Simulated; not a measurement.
# Geometry relaxation, with input and output: LiW4S8 (charge +1) (part 1 of 2)

System: LiW4S8 (defect cell, 13 atoms in the cell, total charge +1).
Method: DFT PBE, scalar-relativistic, plane waves, PAW, no spin polarisation.

The structure derives from a Materials Project entry. It belongs to a series of runs on one base structure; here: Li interstitial, charge +1, atoms relaxed. Figures and captions count atoms from 1; the log counts them from 0 in places.

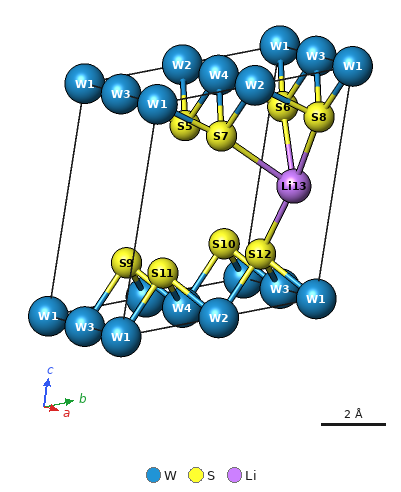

Fig. 1: The starting structure (ball-and-stick view of the cell of the calculation, seen slightly off an axis; atoms are numbered from 1 in the order of the input).

**Input**
```yaml
crystal:
  lattice:
    - [3.187747423, 5.5213404984, 0.0]
    - [6.375494846, 0.0, 0.0]
    - [3.187747423, 1.8404468328, -7.4744429926]
  atoms:
    - { symbol: W, position: [0.0006774473, 0.0006774473, 0.9979676581] }
    - { symbol: W, position: [0.0006774473, 0.5006774473, 0.9979676581] }
    - { symbol: W, position: [0.5006774473, 0.0006774473, 0.9979676581] }
    - { symbol: W, position: [0.5006774473, 0.5006774473, 0.9979676581] }
    - { symbol: S, position: [0.4040743331, 0.4040743331, 0.7877770007] }
    - { symbol: S, position: [0.4040743331, 0.9040743331, 0.7877770007] }
    - { symbol: S, position: [0.9040743331, 0.4040743331, 0.7877770007] }
    - { symbol: S, position: [0.9040743331, 0.9040743331, 0.7877770007] }
    - { symbol: S, position: [0.2639482196, 0.2639482196, 0.2081553412] }
    - { symbol: S, position: [0.2639482196, 0.7639482196, 0.2081553412] }
    - { symbol: S, position: [0.7639482196, 0.2639482196, 0.2081553412] }
    - { symbol: S, position: [0.7639482196, 0.7639482196, 0.2081553412] }
    - { symbol: Li, position: [0.8137808584, 0.8640532473, 0.4886748733] }
total_charge: 1
basis:
  ecutwfc: 420
  xc_grid: 2
kpoints:
  mp_grid: { grid: [3, 3, 3], shift: [0.0, 0.0, 0.0] }
hamiltonian:
  xc: pbe
scf:
  occupations: { method: gaussian, width: 0.02 }
output:
  forces: true
  stress: false
  eigenvalues: true
  write_density: true
  write_potential: true
  elf: true
  volumetric_format: npy
relax:
  adjacent_minimum: "off"
  f_tol: 0.02
  max_steps: 60
```

Launch command:
```bash
dft run input.yaml --threads 4 --pin off --max-ram 8192MiB --backend cpu --events-out ev --progress --plain --runs-dir out
```

**Output**
```
Engine: dft, aarch64-unknown-linux-gnu
Pseudopotentials: kind: paw
Pseudopotential: W, paw, valence charge 14, recommended cutoff 420 eV (normal), W.paw
Pseudopotential: S, paw, valence charge 6, recommended cutoff 420 eV (normal), S.paw
Pseudopotential: Li, paw, valence charge 3, recommended cutoff 420 eV (normal), Li.paw
Functional definition: PBE
  parameter kappa = 0.804
  parameter beta = 0.06672455060314922
  exchange = pbe_x(kappa = kappa, mu = beta*pi^2/3)
  correlation = pbe_c(beta = beta)
Crystal: 13 atoms, lattice volume = 263.110 Å³
Basis set: ecut = 420 eV, 5185 PW (Γ), exchange–correlation on 90×90×120 points (8 copies of the dense FFT grid, shifted against one another)
Bands: 66, of which v1, the nominal top of the filled ones, is band 53 counted from 1 (52 counted from 0)
Symmetry: 1 space group operations
Space group: P1 (ITA 1), of the structure as read, at distance tolerance 6.4e-5 Å
k-points: 14 of 27 (time reversal used)
Non-local potential: W, projectors of the file, l = 0: 3, l = 1: 2, l = 2: 2, l = 3: 1
Non-local potential: S, projectors of the file, l = 0: 2, l = 1: 2, l = 2: 2
Non-local potential: Li, projectors of the file, l = 0: 3, l = 1: 2, l = 2: 1
PAW form: soft (Blöchl's): semilocal exchange-correlation on the pseudo side does not see the compensation charge
PAW one-centre angular grid: W, 590 points (default); XC on 64 Gauss nodes
PAW one-centre angular grid: S, 110 points (default); XC on 64 Gauss nodes
PAW one-centre angular grid: Li, 110 points (default); XC on 64 Gauss nodes
Initial density: superposition of atomic densities (neutral atoms scaled as one to the charged cell's electrons: chi_scale 0, normalization atom), corrected by the library's trained network
Initial wavefunctions: pseudopotential atomic-orbital guess
Functional: x = pbe(κ = 0.804, μ = 0.2195149727645171), c = pbe(β = 0.06672455060314922)
SCF iter   1: F=—  HF=-48982.362736 eV  |F-HF|=—  |Δ(HF+E_count)|=         —  Δρ=2.98e-2  dr2=9.51e0  ethr=1.77e-3  ⟨swp⟩=8.3  Hψ=4094  notcnv=0  defer=3
preconditioner: auto → Resta (q_TF=auto, 2.345 Å⁻¹)  ε∞=6.8  [insulator: Δε(μ)=1.363 eV  Ē_g=8.057 eV  σ=0.020 eV  W_gap=1.00  n_scr=64 (ndim 8)  ℏωp=19.4 eV  f_vac=0.151  D(μ)=0.00/eV (n_scr^D=0)  ε∞_Penn≈6.8]
SCF iter   2: F=—  HF=-48980.985164 eV  |F-HF|=—  |Δ(HF+E_count)|=    1.38e0  Δρ=9.94e-3  dr2=4.59e-1  ethr=1.77e-3  ⟨swp⟩=3.1  Hψ=1736  notcnv=0  defer=87
SCF iter   3: F=—  HF=-48980.897287 eV  |F-HF|=—  |Δ(HF+E_count)|=   8.79e-2  Δρ=3.83e-3  dr2=1.74e-1  ethr=4.33e-4  ⟨swp⟩=2.0  Hψ=1268  notcnv=0  defer=87
SCF iter   4: F=—  HF=-48980.860205 eV  |F-HF|=—  |Δ(HF+E_count)|=   3.71e-2  Δρ=1.32e-3  dr2=2.91e-2  ethr=1.64e-4  ⟨swp⟩=2.0  Hψ=1292  notcnv=0  defer=87
SCF iter   5: F=—  HF=-48980.856936 eV  |F-HF|=—  |Δ(HF+E_count)|=   3.27e-3  Δρ=1.05e-3  dr2=9.18e-3  ethr=2.74e-5  ⟨swp⟩=3.0  Hψ=1380  notcnv=0  defer=87
SCF iter   6: F=—  HF=-48980.856261 eV  |F-HF|=—  |Δ(HF+E_count)|=   6.76e-4  Δρ=3.54e-4  dr2=7.59e-4  ethr=8.66e-6  ⟨swp⟩=2.0  Hψ=1221  notcnv=0  defer=87
SCF iter   7: F=—  HF=-48980.856671 eV  |F-HF|=—  |Δ(HF+E_count)|=   4.11e-4  Δρ=1.11e-4  dr2=5.91e-5  ethr=7.16e-7  ⟨swp⟩=2.0  Hψ=1205  notcnv=0  defer=87
SCF iter   8: F=—  HF=-48980.856795 eV  |F-HF|=—  |Δ(HF+E_count)|=   1.23e-4  Δρ=2.49e-5  dr2=3.63e-6  ethr=9.43e-9  ⟨swp⟩=21.4  Hψ=10360  notcnv=0
SCF iter   9: F=-48980.856801 eV  HF=-48980.856801 eV  |F-HF|=2.03e-7  |Δ(HF+E_count)|=   6.57e-6  Δρ=9.96e-6  dr2=6.76e-7  ethr=3.43e-9  ⟨swp⟩=11.0  Hψ=7874  notcnv=0
SCF 1 converged in 9 iterations: F = -48980.856801 eV  dr2 = 6.76e-7
  greatest PAW one-centre occupation: 1.000 electrons in one spin orbital (limit 2), on the Li atom at site 12 (counted from 0), in its partial waves of l = 0
relax step   1: F+E_penalty+E_count = -48980.85680100 eV  Δ(F+E_penalty+E_count) = +0.000e0 eV  max|allowed force component| = 3.366e-1 eV/Å  Δτ_max = 0.0000 Å  (9 SCF iters, dr2 threshold 1.00e-5 eV, accepted)
Initial density: handed on by an earlier stage of this run
Initial wavefunctions: those handed on with the density
iter 1 solved again at ethr=3.15e-5 eV; its pass at ethr=3.10e-3 eV (dr2=3.34e-2 eV) is discarded
SCF iter   1: F=—  HF=-48980.861339 eV  |F-HF|=—  |Δ(HF+E_count)|=         —  Δρ=3.71e-3  dr2=3.24e-2  ethr=3.15e-5  ⟨swp⟩=2.0  Hψ=3183  notcnv=0  defer=87
preconditioner: auto → Resta (q_TF=auto, 2.345 Å⁻¹)  ε∞=6.5  [insulator: Δε(μ)=1.628 eV  Ē_g=8.318 eV  σ=0.020 eV  W_gap=1.00  n_scr=64 (ndim 8)  ℏωp=19.4 eV  f_vac=0.161  D(μ)=0.00/eV (n_scr^D=0)  ε∞_Penn≈6.5]
SCF iter   2: F=—  HF=-48980.856446 eV  |F-HF|=—  |Δ(HF+E_count)|=   4.89e-3  Δρ=1.94e-3  dr2=7.40e-3  ethr=3.06e-5  ⟨swp⟩=2.9  Hψ=1328  notcnv=0  defer=87
SCF iter   3: F=—  HF=-48980.855394 eV  |F-HF|=—  |Δ(HF+E_count)|=   1.05e-3  Δρ=3.41e-4  dr2=5.02e-4  ethr=6.98e-6  ⟨swp⟩=2.0  Hψ=1257  notcnv=0  defer=87
SCF iter   4: F=—  HF=-48980.855460 eV  |F-HF|=—  |Δ(HF+E_count)|=   6.67e-5  Δρ=2.26e-4  dr2=3.72e-4  ethr=4.73e-7  ⟨swp⟩=2.0  Hψ=1223  notcnv=0  defer=87
SCF iter   5: F=—  HF=-48980.855423 eV  |F-HF|=—  |Δ(HF+E_count)|=   3.77e-5  Δρ=8.12e-5  dr2=4.15e-5  ethr=3.50e-7  ⟨swp⟩=2.0  Hψ=1179  notcnv=0  defer=87
SCF iter   6: F=-48980.855423 eV  HF=-48980.855423 eV  |F-HF|=1.51e-7  |Δ(HF+E_count)|=   3.93e-7  Δρ=3.14e-5  dr2=6.72e-6  ethr=6.68e-9  ⟨swp⟩=18.6  Hψ=8821  notcnv=0
SCF 2 converged in 6 iterations: F = -48980.855423 eV  dr2 = 6.72e-6
relax step   2: F+E_penalty+E_count = -48980.85542302 eV  Δ(F+E_penalty+E_count) = +1.378e-3 eV  max|allowed force component| = 3.006e-1 eV/Å  Δτ_max = 0.0461 Å  (6 SCF iters, dr2 threshold 7.08e-6 eV, rejected (line search))
SCF iter   1: F=—  HF=-48980.872608 eV  |F-HF|=—  |Δ(HF+E_count)|=         —  Δρ=2.26e-3  dr2=1.11e-2  ethr=1.15e-4  ⟨swp⟩=3.0  Hψ=1874  notcnv=0  defer=87
preconditioner: auto → Resta (q_TF=auto, 2.345 Å⁻¹)  ε∞=6.5  [insulator: Δε(μ)=1.681 eV  Ē_g=8.319 eV  σ=0.020 eV  W_gap=1.00  n_scr=64 (ndim 8)  ℏωp=19.4 eV  f_vac=0.160  D(μ)=0.00/eV (n_scr^D=0)  ε∞_Penn≈6.5]
SCF iter   2: F=—  HF=-48980.870789 eV  |F-HF|=—  |Δ(HF+E_count)|=   1.82e-3  Δρ=1.18e-3  dr2=2.53e-3  ethr=1.05e-5  ⟨swp⟩=2.2  Hψ=1374  notcnv=0  defer=87
SCF iter   3: F=—  HF=-48980.870417 eV  |F-HF|=—  |Δ(HF+E_count)|=   3.71e-4  Δρ=2.12e-4  dr2=2.08e-4  ethr=2.38e-6  ⟨swp⟩=2.0  Hψ=1228  notcnv=0  defer=87
SCF iter   4: F=—  HF=-48980.870423 eV  |F-HF|=—  |Δ(HF+E_count)|=   5.56e-6  Δρ=1.48e-4  dr2=1.57e-4  ethr=1.96e-7  ⟨swp⟩=2.0  Hψ=1260  notcnv=0  defer=87
SCF iter   5: F=—  HF=-48980.870404 eV  |F-HF|=—  |Δ(HF+E_count)|=   1.92e-5  Δρ=3.71e-5  dr2=7.59e-6  ethr=1.48e-7  ⟨swp⟩=2.0  Hψ=1126  notcnv=0  defer=87
SCF iter   6: F=—  HF=-48980.870448 eV  |F-HF|=—  |Δ(HF+E_count)|=   4.40e-5  Δρ=1.66e-5  dr2=2.02e-6  ethr=7.16e-9  ⟨swp⟩=2.0  Hψ=1300  notcnv=0  defer=87
SCF iter   7: F=—  HF=-48980.870448 eV  |F-HF|=—  |Δ(HF+E_count)|=   1.50e-7  Δρ=9.12e-6  dr2=6.16e-7  ethr=1.91e-9  ⟨swp⟩=2.0  Hψ=1253  notcnv=0  defer=87
SCF iter   8: F=-48980.870448 eV  HF=-48980.870448 eV  |F-HF|=4.95e-10  |Δ(HF+E_count)|=   4.37e-9  Δρ=3.79e-6  dr2=7.82e-8  ethr=9.43e-11  ⟨swp⟩=15.1  Hψ=7754  notcnv=0
SCF 3 converged in 8 iterations: F = -48980.870448 eV  dr2 = 7.82e-8
relax step   3: F+E_penalty+E_count = -48980.87044780 eV  Δ(F+E_penalty+E_count) = -1.365e-2 eV  max|allowed force component| = 5.131e-2 eV/Å  Δτ_max = 0.0226 Å  (8 SCF iters, accepted)
SCF iter   1: F=—  HF=-48980.873644 eV  |F-HF|=—  |Δ(HF+E_count)|=         —  Δρ=1.60e-3  dr2=9.74e-3  ethr=9.11e-5  ⟨swp⟩=3.0  Hψ=1746  notcnv=0  defer=87
preconditioner: auto → Resta (q_TF=auto, 2.345 Å⁻¹)  ε∞=6.5  [insulator: Δε(μ)=1.680 eV  Ē_g=8.320 eV  σ=0.020 eV  W_gap=1.00  n_scr=64 (ndim 8)  ℏωp=19.4 eV  f_vac=0.160  D(μ)=0.00/eV (n_scr^D=0)  ε∞_Penn≈6.5]
SCF iter   2: F=—  HF=-48980.873212 eV  |F-HF|=—  |Δ(HF+E_count)|=   4.32e-4  Δρ=8.47e-4  dr2=2.04e-3  ethr=9.19e-6  ⟨swp⟩=1.1  Hψ=1066  notcnv=0  defer=87
SCF iter   3: F=—  HF=-48980.873359 eV  |F-HF|=—  |Δ(HF+E_count)|=   1.47e-4  Δρ=4.20e-4  dr2=1.13e-3  ethr=1.92e-6  ⟨swp⟩=2.0  Hψ=1229  notcnv=0  defer=87
SCF iter   4: F=—  HF=-48980.873246 eV  |F-HF|=—  |Δ(HF+E_count)|=   1.13e-4  Δρ=1.41e-4  dr2=1.12e-4  ethr=1.07e-6  ⟨swp⟩=2.0  Hψ=1183  notcnv=0  defer=87
SCF iter   5: F=—  HF=-48980.873244 eV  |F-HF|=—  |Δ(HF+E_count)|=   2.23e-6  Δρ=5.10e-5  dr2=8.12e-6  ethr=1.06e-7  ⟨swp⟩=2.0  Hψ=1461  notcnv=0  defer=87
SCF iter   6: F=—  HF=-48980.873311 eV  |F-HF|=—  |Δ(HF+E_count)|=   6.71e-5  Δρ=1.35e-5  dr2=8.69e-7  ethr=7.66e-9  ⟨swp⟩=2.0  Hψ=1523  notcnv=0  defer=87
SCF iter   7: F=—  HF=-48980.873311 eV  |F-HF|=—  |Δ(HF+E_count)|=   8.22e-7  Δρ=1.33e-5  dr2=1.32e-6  ethr=8.20e-10  ⟨swp⟩=2.0  Hψ=1523  notcnv=0  defer=87
SCF iter   8: F=-48980.873311 eV  HF=-48980.873311 eV  |F-HF|=5.11e-8  |Δ(HF+E_count)|=   1.07e-7  Δρ=2.64e-6  dr2=3.26e-8  ethr=9.43e-11  ⟨swp⟩=15.2  Hψ=7586  notcnv=0
SCF 4 converged in 8 iterations: F = -48980.873311 eV  dr2 = 3.26e-8
relax step   4: F+E_penalty+E_count = -48980.87331144 eV  Δ(F+E_penalty+E_count) = -2.864e-3 eV  max|allowed force component| = 1.575e-2 eV/Å  Δτ_max = 0.0650 Å  (8 SCF iters, accepted)
SCF iter   1: F=—  HF=-48980.873809 eV  |F-HF|=—  |Δ(HF+E_count)|=         —  Δρ=2.04e-3  dr2=1.21e-2  ethr=1.72e-4  ⟨swp⟩=3.8  Hψ=1784  notcnv=0  defer=87
preconditioner: auto → Resta (q_TF=auto, 2.345 Å⁻¹)  ε∞=6.4  [insulator: Δε(μ)=1.683 eV  Ē_g=8.321 eV  σ=0.020 eV  W_gap=1.00  n_scr=64 (ndim 8)  ℏωp=19.4 eV  f_vac=0.160  D(μ)=0.00/eV (n_scr^D=0)  ε∞_Penn≈6.4]
SCF iter   2: F=—  HF=-48980.874181 eV  |F-HF|=—  |Δ(HF+E_count)|=   3.71e-4  Δρ=1.12e-3  dr2=3.09e-3  ethr=1.14e-5  ⟨swp⟩=1.3  Hψ=1080  notcnv=0  defer=87
SCF iter   3: F=—  HF=-48980.874759 eV  |F-HF|=—  |Δ(HF+E_count)|=   5.79e-4  Δρ=5.59e-4  dr2=2.11e-3  ethr=2.92e-6  ⟨swp⟩=2.0  Hψ=1230  notcnv=0  defer=87
SCF iter   4: F=—  HF=-48980.874542 eV  |F-HF|=—  |Δ(HF+E_count)|=   2.17e-4  Δρ=1.55e-4  dr2=1.35e-4  ethr=2.00e-6  ⟨swp⟩=2.0  Hψ=1168  notcnv=0  defer=87
SCF iter   5: F=—  HF=-48980.874543 eV  |F-HF|=—  |Δ(HF+E_count)|=   5.85e-7  Δρ=6.44e-5  dr2=1.27e-5  ethr=1.27e-7  ⟨swp⟩=2.0  Hψ=1523  notcnv=0  defer=87
SCF iter   6: F=—  HF=-48980.874611 eV  |F-HF|=—  |Δ(HF+E_count)|=   6.85e-5  Δρ=2.02e-5  dr2=2.40e-6  ethr=1.20e-8  ⟨swp⟩=2.0  Hψ=1523  notcnv=0  defer=87
SCF iter   7: F=—  HF=-48980.874613 eV  |F-HF|=—  |Δ(HF+E_count)|=   1.22e-6  Δρ=1.57e-5  dr2=1.79e-6  ethr=2.26e-9  ⟨swp⟩=2.0  Hψ=1229  notcnv=0  defer=87
SCF iter   8: F=—  HF=-48980.874613 eV  |F-HF|=—  |Δ(HF+E_count)|=   1.04e-7  Δρ=4.82e-6  dr2=1.64e-7  ethr=1.69e-9  ⟨swp⟩=2.0  Hψ=1137  notcnv=0  defer=87
SCF iter   9: F=-48980.874613 eV  HF=-48980.874613 eV  |F-HF|=7.62e-9  |Δ(HF+E_count)|=   9.21e-8  Δρ=2.80e-6  dr2=5.64e-8  ethr=9.43e-11  ⟨swp⟩=17.1  Hψ=7066  notcnv=0
SCF 5 converged in 9 iterations: F = -48980.874613 eV  dr2 = 5.64e-8
relax step   5: F+E_penalty+E_count = -48980.87461286 eV  Δ(F+E_penalty+E_count) = -1.301e-3 eV  max|allowed force component| = 2.000e-2 eV/Å  Δτ_max = 0.0907 Å  (9 SCF iters, accepted)
SCF iter   1: F=—  HF=-48980.874679 eV  |F-HF|=—  |Δ(HF+E_count)|=         —  Δρ=3.70e-4  dr2=2.76e-4  ethr=3.69e-6  ⟨swp⟩=2.1  Hψ=1736  notcnv=0  defer=87
preconditioner: auto → Resta (q_TF=auto, 2.345 Å⁻¹)  ε∞=6.5  [insulator: Δε(μ)=1.685 eV  Ē_g=8.320 eV  σ=0.020 eV  W_gap=1.00  n_scr=64 (ndim 8)  ℏωp=19.4 eV  f_vac=0.160  D(μ)=0.00/eV (n_scr^D=0)  ε∞_Penn≈6.5]
SCF iter   2: F=—  HF=-48980.874713 eV  |F-HF|=—  |Δ(HF+E_count)|=   3.35e-5  Δρ=2.07e-4  dr2=8.64e-5  ethr=2.60e-7  ⟨swp⟩=1.5  Hψ=1094  notcnv=0  defer=87
SCF iter   3: F=—  HF=-48980.874783 eV  |F-HF|=—  |Δ(HF+E_count)|=   7.02e-5  Δρ=9.31e-5  dr2=6.13e-5  ethr=8.15e-8  ⟨swp⟩=2.0  Hψ=1229  notcnv=0  defer=87
SCF iter   4: F=—  HF=-48980.874776 eV  |F-HF|=—  |Δ(HF+E_count)|=   7.05e-6  Δρ=2.28e-5  dr2=2.46e-6  ethr=5.79e-8  ⟨swp⟩=2.0  Hψ=1171  notcnv=0  defer=87
SCF iter   5: F=—  HF=-48980.874776 eV  |F-HF|=—  |Δ(HF+E_count)|=   4.03e-7  Δρ=9.67e-6  dr2=3.25e-7  ethr=2.32e-9  ⟨swp⟩=2.0  Hψ=1523  notcnv=0  defer=87
SCF iter   6: F=-48980.874776 eV  HF=-48980.874776 eV  |F-HF|=1.04e-8  |Δ(HF+E_count)|=   2.58e-7  Δρ=3.06e-6  dr2=5.91e-8  ethr=9.43e-11  ⟨swp⟩=15.7  Hψ=7160  notcnv=0
SCF 6 converged in 6 iterations: F = -48980.874776 eV  dr2 = 5.91e-8
relax step   6: F+E_penalty+E_count = -48980.87477645 eV  Δ(F+E_penalty+E_count) = -1.636e-4 eV  max|allowed force component| = 4.577e-3 eV/Å  Δτ_max = 0.0157 Å  (6 SCF iters, accepted)
```

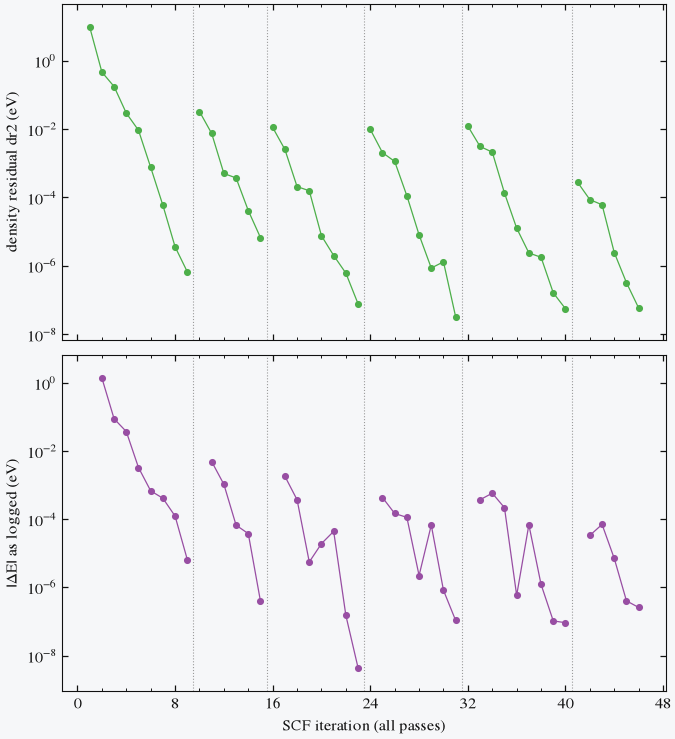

Fig. 2: Convergence of the self-consistent field: density residual dr2 and size of the energy change against the SCF iteration. The dotted lines part the SCF passes of the relaxation: geometry steps, rejected trials and re-solves on a re-selected basis. The 6 passes take 6 to 9 iterations each, 46 in all.

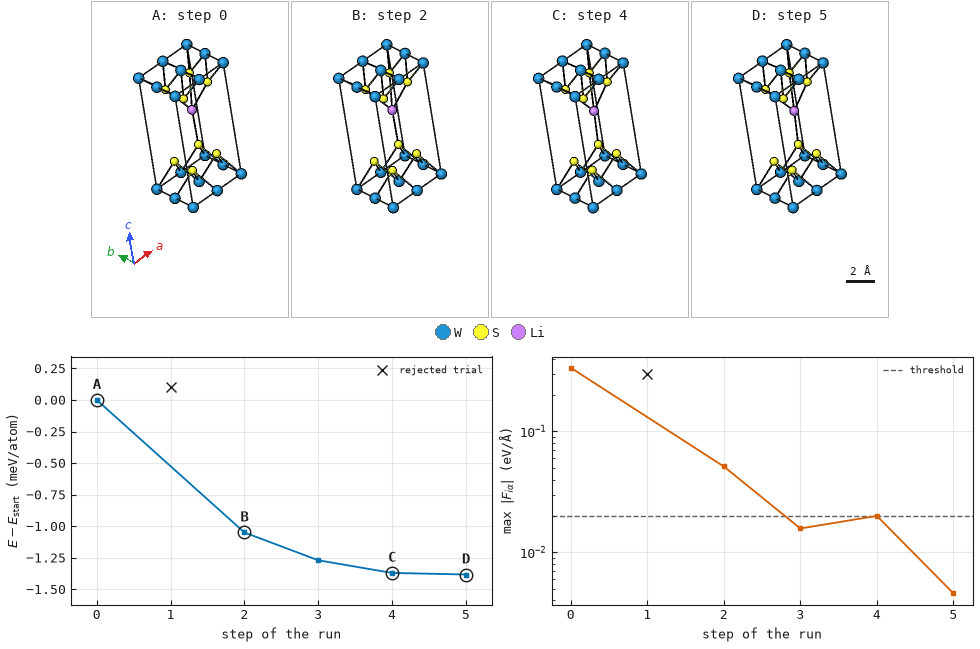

Fig. 3: Frames of the relaxation (ball-and-stick view of the cell of the calculation, seen slightly off an axis) above the curves, on which the letters mark them (the first geometry is step 0 here and step 1 in the log).

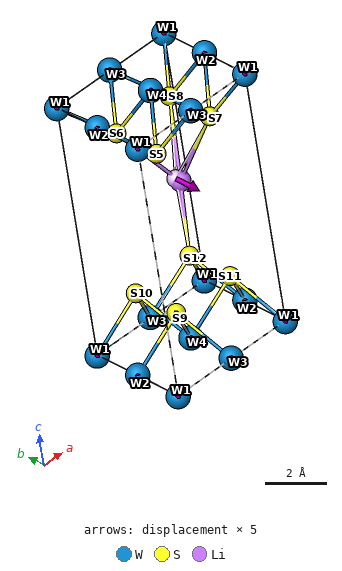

Fig. 4: Start (faint) and end (solid) with the displacements as pink arrows, magnified 5 times (ball-and-stick view of the cell of the calculation, seen slightly off an axis). Li13 moves most: 0.18 Å. By element the largest moves are Li 0.18 Å, W 0.03 Å, S 0.03 Å. The lattice vectors keep their values. Among the contacts that change: S10–Li13 2.878 → 2.703 Å, S6–Li13 2.817 → 2.975 Å, S12–Li13 2.808 → 2.698 Å, S8–Li13 2.888 → 2.980 Å. Among the angles that change: S6–Li13–S11 117.3° → 112.0°, S7–Li13–S10 106.6° → 111.7°, W1–S7–Li13 172.1° → 167.6°. The energy falls by 1.4 meV per atom in 5 geometry steps. Largest force component: 0.34 eV/Å at the start, 0.0046 eV/Å at the end. The line search rejected the trial step at point 1 (counted from 0) and went back. (Atoms are counted from 1 in the order of the input.)

```
SCF converged after 6 iterations
Free energy (F): -48980.874776 eV
Harris-Foulkes:  -48980.874776 eV  (|F-HF|=1.04e-8)
Internal energy: -48980.874776 eV  (E = F + TS)
E sigma→0 (E₀):  -48980.874776 eV
Fermi energy:    9.212418 eV
--- Per-component energies (eV) ---
  E_band       = -1104.824742
  E_kinetic    = 2666.990218
  E_local      = -10491.175158  (includes V_loc(G=0)·N_el)
  E_nonlocal   = 192.779849
  E_hartree    = 4368.957058
  E_xc         = -1848.317031
  E_vxc        = -1659.593556  (∫ρ·V_xc dr)
  E_paw        = -39072.136119  (= ΣΔE_a)
  E_vpaw       = -551.731166  (= ΣTr[D̂ρ^β])
  E_aug_tail   = -0.000221  (compensation charges beyond the density's cutoff)
  E_ewald      = -4797.973373
  E_smearing   = -0.000000  (= −TS)
  E_closure    = 0.000000  (closes the sum)
  E_deformation_potential = 15.051191  (in the stress; not in F)
  Σ components = -48980.874776   (vs F -48980.874776, Δ=0.00e0)
```

The PBE relaxation behind this (13 atoms in its input) took 55 s on 4 threads of Arm Neoverse V1, with a peak memory of 0.81 GiB. The host was shared with other jobs. The program was a development build.
